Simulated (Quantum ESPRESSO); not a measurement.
# Bands of HfS₂ along high-symmetry lines

HfS₂ in the trigonal space group P3̄m1, a = 3.640 Å and c = 6.056 Å. These bands were computed with PBE in Quantum ESPRESSO (a plane-wave cutoff of 680 eV). Dots are the computed points. Zero is the top of the valence band.

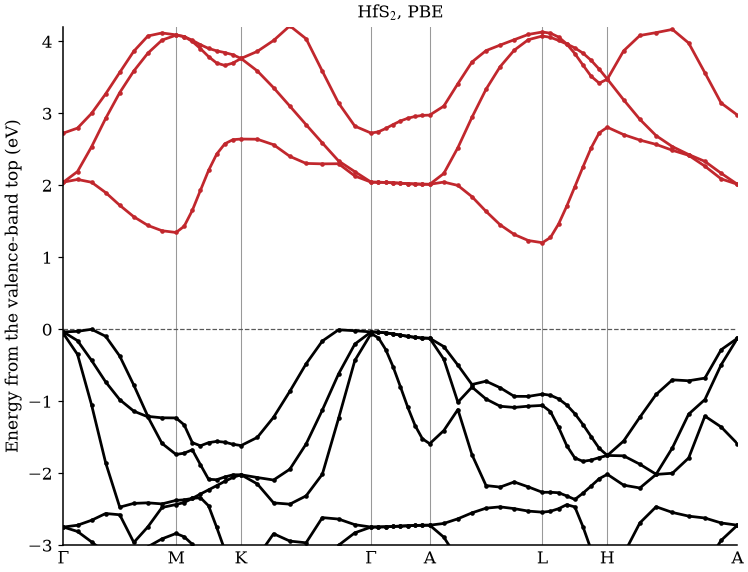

## Read from the plot

1. Where on the path is the highest filled state?
2. Where is the bottom of the conduction band?
3. Is the gap on this path direct, and how large is it?

## Answers

1. Between Γ and M (about 25 % of the way from Γ). Another maximum, between Γ and K (about 25 % of the way from Γ), lies only 7 meV lower.
2. At L.
3. Indirect, 1.20 eV; the smallest vertical gap is 2.00 eV.

Gaps from PBE tend to fall short of measured ones, often by a third or more. Spin–orbit coupling is left out; with Hf in the crystal it would split and shift some of these bands, gaps included.

Wall times in the study that this comes from, which may hold more runs than are used here (Quantum ESPRESSO's pw.x, PBE, HfS2, 3 atoms, cutoff 50 Ry), all on 8 MPI ranks of Arm Neoverse V1, shared host:

| run | k-mesh | wall time |
| --- | --- | --- |
| SCF | 6×6×4 | 3.6 s |
| bands at fixed density | – | 3.9 s |

Each time is that of one step. Some steps read the files of earlier runs, which need not all be listed here.

[This study's Quantum ESPRESSO runs used version 7.5.]
